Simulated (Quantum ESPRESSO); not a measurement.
# The Mg K edge of MgSc with and without a core hole

MgSc (space group Pm3̄m, No. 221); a = 3.596 Å. The absorbing Mg atom has eight Sc at 3.11 Å and six Mg at 3.60 Å as nearest neighbours. Quantum ESPRESSO's XSpectra gave the spectrum, with PBEsol and dipole transitions into the empty bands. The lines are broadened by a Lorentzian of 0.4 eV half width that widens to 1.75 eV at 25 eV.

Both curves are for the same site and scaled to the same mean over the first 20 eV, so a change of the whole doesn't show. Each counts energy from its own Fermi level.

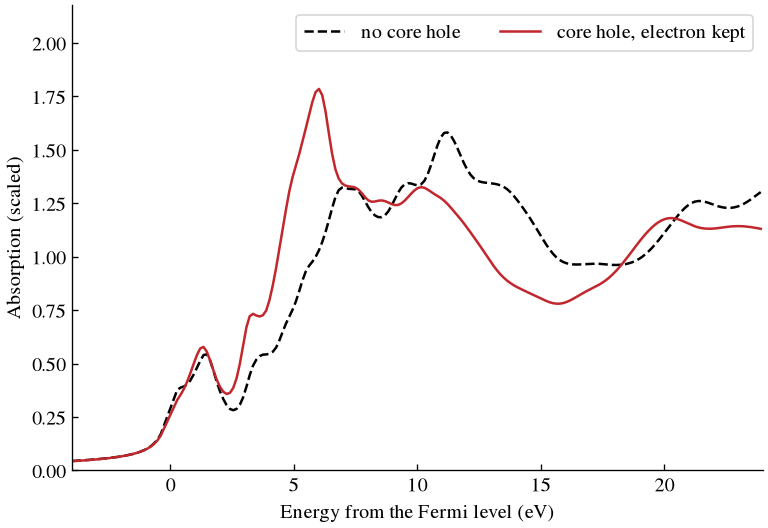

With the hole, the first 6 eV of the scaled curve hold 46 % more weight than without it. Point by point the curves differ by up to 43 % of the greatest height. A core hole attracts the excited electron and pulls the empty states of its atom down. A strong maximum moves from 7.0 to 6.0 eV and grows to 1.3 times its height. The cell is small for a core hole: its images are 6.2 Å away. Whether MgSc takes this structure at room conditions isn't tested here.

Values given without a source come from calculations.

Wall times of the underlying runs (PBEsol, MgSc, cutoff 50 Ry), all on 4 MPI ranks of Arm Neoverse V2, shared host:

| program | run | atoms | k-mesh | core hole | wall time |
| --- | --- | --- | --- | --- | --- |
| Quantum ESPRESSO's pw.x | SCF | 2 | 7×7×7 | – | 5.3 s |
| Quantum ESPRESSO's xspectra.x | absorption spectrum | 2 | 8×8×8 | – | 21 s |
| Quantum ESPRESSO's pw.x | SCF | 8 | 5×5×5 | XCH | 46 s |
| Quantum ESPRESSO's xspectra.x | absorption spectrum | 8 | 6×6×6 | XCH | 3.5 min |

Each time is that of one step. Some steps read the files of earlier runs, which need not all be listed here.

[This study's Quantum ESPRESSO runs used version 7.5.]
